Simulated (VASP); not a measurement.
**A VASP study of GaAs (PBE): structure first, properties next**

Aim: relax GaAs with PBE, compute its properties on that cell and hold them against experiment. The steps: full relaxation (PBE), second relaxation, density, ELF and potential (PBE), band structure (PBE), density of states (PBE), vibrations at Γ (PBE), optical spectrum (PBE), band structure (PBE + SOC), bands along the symmetry lines (HSE06) and band structure (TB-mBJ). The start is a cell from a database of measured crystal structures.

Calculated with VASP 6.6.1; PBE; plane waves and PAW (Ga_d, As), in the first sound run; inputs show where later runs differ.

**What experiment says.**

“Investigation of Radiation Effect on Structural and Optical Properties of GaAs under High-Energy Electron Irradiation” (2022, pmc:9457441) reports for GaAs, zincblende, by high-resolution XRD, reciprocal space mapping (commercial semi-insulating (001) wafer, relaxed): lattice constant a (cubic a from (004) reciprocal space maps; peak position was aligned …) 5.653 Å [Peak position aligned to 66.049 deg for all samples, so the value is effectively fixed by …].

For GaAs, zincblende (semi-insulating GaAs(001) reference substrate, 300 K), “Evidence of valence band perturbations in GaAsN/GaAs(001): A combined variable-angle spectroscopic ellipsometry and modulated photoreflectance investigation” (2008, arxiv:0805.2212) gives, by modulated photoreflectance, low-field lineshape fit: band gap (direct gap E0 at Gamma from PR) 1.418 ± 0.005 eV.

## 1. Set-up

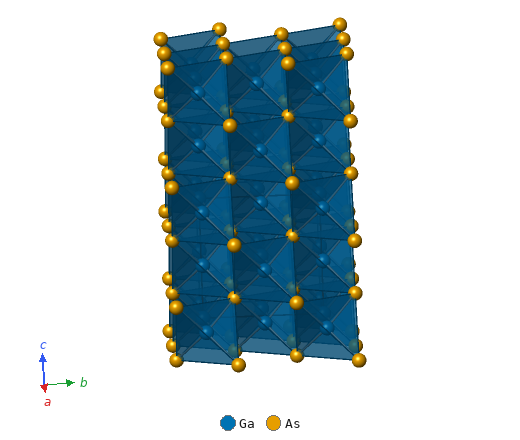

Start, viewed slightly off an axis; gallium blue, arsenic orange. 2×1×2 cells are drawn. This picture shows the conventional cell, with its axes. Some periodic images of atoms are drawn too.

Structure file:

```cif
data_structure
_symmetry_space_group_name_H-M 'F-43m'
_symmetry_Int_Tables_number 216
_cell_length_a 5.6537
_cell_length_b 5.6537
_cell_length_c 5.6537
_cell_angle_alpha 90.000
_cell_angle_beta 90.000
_cell_angle_gamma 90.000
_cell_volume 180.72
loop_
_atom_site_label
_atom_site_type_symbol
_atom_site_symmetry_multiplicity
_atom_site_Wyckoff_symbol
_atom_site_fract_x
_atom_site_fract_y
_atom_site_fract_z
_atom_site_occupancy
Ga1 Ga 4 a 0.00000 0.00000 0.00000 1
As1 As 4 d 0.25000 0.25000 0.75000 1
```

## 2. Full relaxation (PBE)

The start need not lie at this functional's minimum. ISIF = 3 frees volume, shape and positions, and EDIFFG sets the threshold on forces and stress at which the search stops. PBE, the usual starting point, adds the gradient of the density.

The input, INCAR:

```
SYSTEM = GaAs
PREC = Accurate
ENCUT = 400
EDIFF = 1E-06
NELM = 100
ISMEAR = 0
SIGMA = 0.05
LREAL = .FALSE.
ALGO = Normal
GGA = PE
NBANDS = 15
LORBIT = 11
LWAVE = .FALSE.
LCHARG = .FALSE.
KPAR = 2
IBRION = 2
NSW = 60
ISIF = 3
EDIFFG = -0.01
```

The input, POSCAR:

```
GaAs
1.0
    0.0000000000      2.8268500000      2.8268500000
    2.8268500000      0.0000000000      2.8268500000
    2.8268500000      2.8268500000      0.0000000000
Ga As
1 1
Direct
    0.0000000000      0.0000000000      0.0000000000
    0.2500000000      0.2500000000      0.2500000000
```

The input, KPOINTS:

```
Automatic mesh
0
Gamma
6 6 6
0 0 0
```

Potentials, in the order of the species: Ga_d and As (PBE family, release 64).

Command:

```bash
> mpirun -np 2 vasp_std
```

What it wrote:

```text
[banner, memory and clock lines left out]
running    2 mpi-ranks, on    1 nodes
 distrk:  each k-point on    1 cores,    2 groups
 distr:  one band on    1 cores,    1 groups

 POSCAR found type information on POSCAR GaAs
 POSCAR found :  2 types and       2 ions
 LDA part: xc-table for (Slater+PW92), standard interpolation
 POSCAR, INCAR and KPOINTS ok, starting setup
 FFT: planning ... GRIDC
 FFT: planning ... GRID_SOFT
 FFT: planning ... GRID
 WAVECAR not read
 entering main loop
       N       E                     dE             d eps       ncg     rms          rms(c)
DAV:   1     0.732109108736E+02    0.73211E+02   -0.79736E+03   488   0.143E+03
DAV:   2    -0.266612841986E+01   -0.75877E+02   -0.71918E+02   550   0.281E+02
DAV:   3    -0.830305230639E+01   -0.56369E+01   -0.56192E+01   578   0.639E+01
DAV:   4    -0.838867401861E+01   -0.85622E-01   -0.85609E-01   608   0.875E+00
DAV:   5    -0.839009568872E+01   -0.14217E-02   -0.14217E-02   564   0.987E-01    0.291E+00
DAV:   6    -0.824139119138E+01    0.14870E+00   -0.22576E-01   741   0.838E+00    0.176E+00
DAV:   7    -0.822139770908E+01    0.19993E-01   -0.67594E-02   630   0.194E+00    0.568E-01
DAV:   8    -0.822229531592E+01   -0.89761E-03   -0.10829E-02   571   0.126E+00    0.106E-01
DAV:   9    -0.822269521245E+01   -0.39990E-03   -0.99284E-04   571   0.400E-01    0.512E-02
DAV:  10    -0.822276623825E+01   -0.71026E-04   -0.75470E-05   609   0.927E-02    0.279E-02
DAV:  11    -0.822281961662E+01   -0.53378E-04   -0.76147E-05   536   0.694E-02    0.310E-03
DAV:  12    -0.822281987692E+01   -0.26030E-06   -0.12746E-06   530   0.169E-02
   1 F= -.82228199E+01 E0= -.82228199E+01  d E =-.822282E+01
 curvature:   0.00 expect dE= 0.000E+00 dE for cont linesearch  0.000E+00
 trial: gam= 0.00000 g(F)=  0.685E-45 g(S)=  0.612E-01 ort = 0.000E+00 (trialstep = 0.100E+01)
 search vector abs. value=  0.612E-01
 bond charge predicted
       N       E                     dE             d eps       ncg     rms          rms(c)
DAV:   1    -0.888681375365E+01   -0.66399E+00   -0.86479E+00   599   0.570E+01    0.453E+00
DAV:   2    -0.838983496396E+01    0.49698E+00   -0.74250E-01   599   0.156E+01    0.218E+00
DAV:   3    -0.825361502325E+01    0.13622E+00   -0.19183E-01   606   0.783E+00    0.379E-01
DAV:   4    -0.824295774332E+01    0.10657E-01   -0.16440E-02   585   0.198E+00    0.167E-01
DAV:   5    -0.824128836060E+01    0.16694E-02   -0.12091E-03   585   0.446E-01    0.446E-02
DAV:   6    -0.824121205938E+01    0.76301E-04   -0.32321E-04   599   0.334E-01    0.180E-02
DAV:   7    -0.824121867926E+01   -0.66199E-05   -0.32203E-05   578   0.913E-02    0.376E-03
DAV:   8    -0.824121938553E+01   -0.70627E-06   -0.33910E-06   564   0.153E-02
   2 F= -.82412194E+01 E0= -.82410276E+01  d E =-.183995E-01
 trial-energy change:   -0.018400  1 .order   -0.021545   -0.061167    0.018077
 step:   0.7243(harm=  0.7719)  dis= 0.00000  next Energy=    -8.243777 (dE=-0.210E-01)
 bond charge predicted
       N       E                     dE             d eps       ncg     rms          rms(c)
DAV:   1    -0.829410243389E+01   -0.52884E-01   -0.61517E-01   606   0.136E+01    0.129E+00
DAV:   2    -0.825480943467E+01    0.39293E-01   -0.68177E-02   592   0.577E+00    0.585E-01
DAV:   3    -0.824516707771E+01    0.96424E-02   -0.10050E-02   613   0.181E+00    0.136E-01
DAV:   4    -0.824425771502E+01    0.90936E-03   -0.10176E-03   552   0.391E-01    0.459E-02
DAV:   5    -0.824412371056E+01    0.13400E-03   -0.93568E-05   571   0.130E-01    0.811E-03
DAV:   6    -0.824412377352E+01   -0.62953E-07   -0.37180E-06   572   0.175E-02
   3 F= -.82441238E+01 E0= -.82441066E+01  d E =-.213039E-01
 curvature:  -0.37 expect dE=-0.478E-05 dE for cont linesearch -0.478E-05
 trial: gam=-0.01434 g(F)=  0.466E-45 g(S)=  0.130E-04 ort = 0.890E-03 (trialstep = 0.945E+00)
 search vector abs. value=  0.284E-08
 reached required accuracy - stopping structural energy minimisation
```

Run time: 10 s. Hardware: 2 MPI ranks of Intel Xeon Platinum 8488C (Sapphire Rapids), shared host; peak memory 0.29 GiB; 20 s of CPU time.

The logs omit lines about the potential files and the build; timing stands in the text.

From OUTCAR (step 2):

```text
ion  position               nearest neighbor table
   1  0.000  0.000  0.000-   2 2.45   2 2.45   2 2.45   2 2.45
   2  0.250  0.250  0.250-   1 2.45   1 2.45   1 2.45   1 2.45

  LATTYP: Found a face centered cubic cell.
 ALAT       =     5.6537000000

 Subroutine GETGRP returns: Found 24 space group operations
 (whereof 24 operations were pure point group operations)

The static configuration has the point symmetry T_d .

 Found     16 irreducible k-points:

   k-points           NKPTS =     16   k-points in BZ     NKDIM =     16   number of bands    NBANDS=     15

   dimension x,y,z NGX =    28 NGY =   28 NGZ =   28
   dimension x,y,z NGXF=    56 NGYF=   56 NGZF=   56

   ENCUT  =  400.0 eV  29.40 Ry    5.42 a.u.   6.52  6.52  6.52*2*pi/ulx,y,z

   NELECT =      18.0000    total number of electrons

 k-points in reciprocal lattice and weights: Automatic mesh
   0.00000000  0.00000000  0.00000000       0.005
   0.16666667  0.00000000  0.00000000       0.037
   0.33333333  0.00000000  0.00000000       0.037
   0.50000000  0.00000000  0.00000000       0.019
   0.16666667  0.16666667  0.00000000       0.028
   0.33333333  0.16666667  0.00000000       0.111
   0.50000000  0.16666667  0.00000000       0.111
  -0.33333333  0.16666667  0.00000000       0.111
  -0.16666667  0.16666667  0.00000000       0.056
[...]
-0.33333333  0.33333333  0.16666667       0.111
  -0.33333333  0.50000000  0.16666667       0.056

 average (electrostatic) potential at core
       1 -66.7715       2 -50.7090

 E-fermi :   3.5920

 k-point     1 :       0.0000    0.0000    0.0000
  band No.  band energies     occupation
    ...
      5     -11.1694      2.00000
      6      -8.8909      2.00000
      7       3.5045      1.98663
      8       3.5045      1.98663
      9       3.5045      1.98663
     10       3.6645      0.04011
     11       7.2083      0.00000
     12       7.2083      0.00000
     13       7.2083      0.00000
     14      10.9429      0.00000
    ...

 k-point     2 :       0.1667    0.0000    0.0000
  band No.  band energies     occupation
    ...
      5     -11.1691      2.00000
      6      -8.5927      2.00000
      7       0.7983      2.00000
      8       3.1500      2.00000
      9       3.1500      2.00000
     10       4.9360      0.00000
     11       7.7253      0.00000
     12       7.7253      0.00000
     13       8.0361      0.00000
     14      12.2720      0.00000
    ...

 k-point     3 :       0.3333    0.0000    0.0000
  band No.  band energies     occupation
    ...
      5     -11.1676      2.00000
      6      -7.8271      2.00000
      7      -1.7172      2.00000
      8       2.6351      2.00000
      9       2.6351      2.00000
     10       4.5749      0.00000
     11       8.1500      0.00000
     12       8.1500      0.00000
     13      10.5117      0.00000
     14      12.1518      0.00000
    ...

  Total        0.0133784      0.0133784      0.0133784      0.0000000     -0.0000000      0.0000000
  in kB        0.4522886      0.4522886      0.4522886      0.0000000     -0.0000000      0.0000000
  external PRESSURE =       0.4522886 kB  Pullay stress =       0.0000000 kB

  energy-cutoff  :      400.00
  volume of cell :       47.39
      direct lattice vectors                 reciprocal lattice vectors
     0.000000000  2.872258337  2.872258337    -0.174079049  0.174079049  0.174079049
     2.872258337  0.000000000  2.872258337     0.174079049 -0.174079049  0.174079049
     2.872258337  2.872258337  0.000000000     0.174079049  0.174079049 -0.174079049

 POSITION                                       TOTAL-FORCE (eV/Angst)
 -----------------------------------------------------------------------------------
      0.00000      0.00000      0.00000        -0.000000      0.000000     -0.000000
      1.43613      1.43613      1.43613         0.000000     -0.000000      0.000000
 -----------------------------------------------------------------------------------
    total drift:                                0.000003      0.000003      0.000003

  FREE ENERGIE OF THE ION-ELECTRON SYSTEM (eV)
  ---------------------------------------------------
  free  energy   TOTEN  =        -8.2441237735 eV

  energy  without entropy=       -8.2440895084  energy(sigma->0) =       -8.24410664

 reached required accuracy - stopping structural energy minimisation

 total charge
# of ion       s       p       d       tot
------------------------------------------
    1        0.879   0.758   9.986  11.623
    2        1.210   1.570   0.028   2.808
--------------------------------------------------
tot          2.090   2.328  10.014  14.431

[... 3 further parts left out ...]
```

CONTCAR:

```
GaAs
   1.00000000000000
     0.0000000000000000    2.8722583365742445    2.8722583365742445
     2.8722583365742445    0.0000000000000000    2.8722583365742445
     2.8722583365742445    2.8722583365742445    0.0000000000000000
  Ga              As
     1     1
Direct
     0.0000000000000000    0.0000000000000000    0.0000000000000000
     0.2500000000000000    0.2500000000000000    0.2500000000000000
```

The gap is read on the k-mesh alone, so it is an upper bound where the band edges lie off the mesh. The run keeps the 24 symmetry operations of its start, so it cannot find a distortion of lower symmetry.

Relaxation path:

```
step  energy less that of the first step (eV)  largest force (eV/Å)  pressure (GPa)  volume (Å³)
   1                                   0.0000                0.0000            3.26        45.18
   2                                  -0.0184                0.0000           -0.90        48.25
   3                                  -0.0213                0.0000            0.05        47.39
```

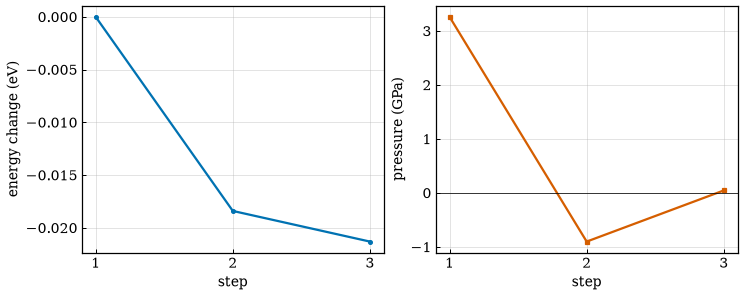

Energy and pressure along the relaxation.

```
conventional cell, symmetrised  before  after  change
                         a (Å)   5.654  5.745  +1.6 %
                         b (Å)   5.654  5.745  +1.6 %
                         c (Å)   5.654  5.745  +1.6 %
              volume (Å³/atom)   22.59  23.70  +4.9 %
```

The relaxed structure:

```xyz
2
Lattice="0.0000 2.8723 2.8723 2.8723 0.0000 2.8723 2.8723 2.8723 0.0000" Properties=species:S:1:pos:R:3 pbc="T T T"
Ga    0.0000    0.0000    0.0000
As    1.4361    1.4361    1.4361
```

This step gave:

```yaml
electrons: 18
bands: 15
irreducible_k_points: 16
symmetry_operations: 24
free_energy_toten: -8.244 eV
fermi_energy: 3.592 eV
pressure: 0.04523 GPa
metallic: no
valence_top_at_k: 0, 0, 0
conduction_bottom_at_k: 0, 0, 0
least_direct_gap_at_k: 0, 0, 0
scf_cycles_over_all_ionic_steps: 26
gap_on_the_k_mesh: 0.1600 eV
least_direct_gap_on_the_k_mesh: 0.1600 eV
```

It ends with forces that vanish by symmetry and a pressure of 0.05 GPa. The volume lies +4.9 % from that of the database's start.

## 3. Second relaxation

The basis stayed that of the start cell while the cell moved. A rerun from the cell reached resets it; the error of the finite cutoff stays.

INCAR is that of step 2.

The input, POSCAR:

```
GaAs
1.0
    0.0000000000      2.8722583366      2.8722583366
    2.8722583366      0.0000000000      2.8722583366
    2.8722583366      2.8722583366      0.0000000000
Ga As
1 1
Direct
    0.0000000000      0.0000000000      0.0000000000
    0.2500000000      0.2500000000      0.2500000000
```

KPOINTS is that of step 2.

Command:

```bash
> mpirun -np 2 vasp_std
```

What it wrote:

```text
[... set-up lines as in an earlier step ...]
 entering main loop
       N       E                     dE             d eps       ncg     rms          rms(c)
DAV:   1     0.680037164006E+02    0.68004E+02   -0.78453E+03   496   0.140E+03
DAV:   2    -0.341999140291E+01   -0.71424E+02   -0.68567E+02   543   0.260E+02
DAV:   3    -0.832909964713E+01   -0.49091E+01   -0.48936E+01   564   0.596E+01
DAV:   4    -0.840362224746E+01   -0.74523E-01   -0.74510E-01   636   0.843E+00
DAV:   5    -0.840470410188E+01   -0.10819E-02   -0.10818E-02   592   0.819E-01    0.277E+00
DAV:   6    -0.826242964931E+01    0.14227E+00   -0.22634E-01   733   0.798E+00    0.166E+00
DAV:   7    -0.824533216290E+01    0.17097E-01   -0.61473E-02   602   0.178E+00    0.562E-01
DAV:   8    -0.824630434796E+01   -0.97219E-03   -0.10244E-02   578   0.121E+00    0.927E-02
DAV:   9    -0.824671439600E+01   -0.41005E-03   -0.99173E-04   578   0.417E-01    0.538E-02
DAV:  10    -0.824678650473E+01   -0.72109E-04   -0.72205E-05   614   0.808E-02    0.294E-02
DAV:  11    -0.824684377224E+01   -0.57268E-04   -0.83938E-05   529   0.708E-02    0.379E-03
DAV:  12    -0.824684409972E+01   -0.32748E-06   -0.13414E-06   546   0.157E-02
   1 F= -.82468441E+01 E0= -.82468269E+01  d E =-.824684E+01
 curvature:   0.00 expect dE= 0.000E+00 dE for cont linesearch  0.000E+00
 trial: gam= 0.00000 g(F)=  0.297E-45 g(S)=  0.920E-05 ort = 0.000E+00 (trialstep = 0.100E+01)
 search vector abs. value=  0.920E-05
 reached required accuracy - stopping structural energy minimisation
```

Wall time 4.4 s (2 MPI ranks); peak memory 0.28 GiB; 7.5 s of CPU time.

From OUTCAR (step 3):

```text
  LATTYP: Found a face centered cubic cell.
 ALAT       =     5.7445166732

The static configuration has the point symmetry T_d .

 Found     16 irreducible k-points:

   ENCUT  =  400.0 eV  29.40 Ry    5.42 a.u.   6.62  6.62  6.62*2*pi/ulx,y,z

   NELECT =      18.0000    total number of electrons

 E-fermi :   3.5916

 k-point     1 :       0.0000    0.0000    0.0000
  band No.  band energies     occupation
    ...
      5     -11.1706      2.00000
      6      -8.8912      2.00000
      7       3.5042      1.98656
      8       3.5042      1.98656
      9       3.5042      1.98656
     10       3.6641      0.04032
     11       7.2084      0.00000
     12       7.2084      0.00000
     13       7.2084      0.00000
     14      10.9409      0.00000
    ...

 k-point     2 :       0.1667    0.0000    0.0000
  band No.  band energies     occupation
    ...
      5     -11.1708      2.00000
      6      -8.5931      2.00000
      7       0.7980      2.00000
      8       3.1497      2.00000
      9       3.1497      2.00000
     10       4.9357      0.00000
     11       7.7254      0.00000
     12       7.7254      0.00000
     13       8.0355      0.00000
     14      12.2704      0.00000
    ...

  Total       -0.0112761     -0.0112761     -0.0112761     -0.0000000     -0.0000000      0.0000000
  in kB       -0.3812126     -0.3812126     -0.3812126     -0.0000000     -0.0000000      0.0000000
  external PRESSURE =      -0.3812126 kB  Pullay stress =       0.0000000 kB

 POSITION                                       TOTAL-FORCE (eV/Angst)
 -----------------------------------------------------------------------------------
      0.00000      0.00000      0.00000         0.000000      0.000000      0.000000
      1.43613      1.43613      1.43613        -0.000000     -0.000000     -0.000000
 -----------------------------------------------------------------------------------
    total drift:                                0.000003      0.000003      0.000003

  FREE ENERGIE OF THE ION-ELECTRON SYSTEM (eV)
  ---------------------------------------------------
  free  energy   TOTEN  =        -8.2468440997 eV

  energy  without entropy=       -8.2468096830  energy(sigma->0) =       -8.24682689

 total charge
# of ion       s       p       d       tot
------------------------------------------
    1        0.879   0.758   9.986  11.623
    2        1.210   1.570   0.028   2.808
--------------------------------------------------
tot          2.089   2.328  10.014  14.431

[... 6 parts as in an earlier step ...]

[... 6 further parts left out ...]
```

Little changed from the start: no atom moved by 0.005 Å and no cell edge by 0.1 %.

This step gave:

* free energy (TOTEN): -8.247 eV
* pressure: -0.03812 GPa
* SCF cycles over all ionic steps: 12
* gap on the k-mesh: 0.1599 eV
* least direct gap on the k-mesh: 0.1599 eV

It ends with forces that vanish by symmetry and a pressure of -0.04 GPa. The volume moved by under 0.01 %: the run met its threshold at the first step.

[end of part 1 of 5]

[Lines on the potential files, build, host, timing and source positions are cut from VASP's logs without a mark.]

[Logs are printed without paths, hosts, clocks, repeated set-up lines and the standing remarks that a program may print on its own settings, such as how far it seeks lower states.]

[Hosts, paths, dates, database ids (printed as entryN), source tags and the programs' standing remarks are cut or masked in the printed files.]

[A measured line is paired with the nearest computed mode of its activity, which favours agreement.]

[In band tables of VASP the shares of atoms and orbitals are scaled to a sum of 1 inside the atoms' spheres.]
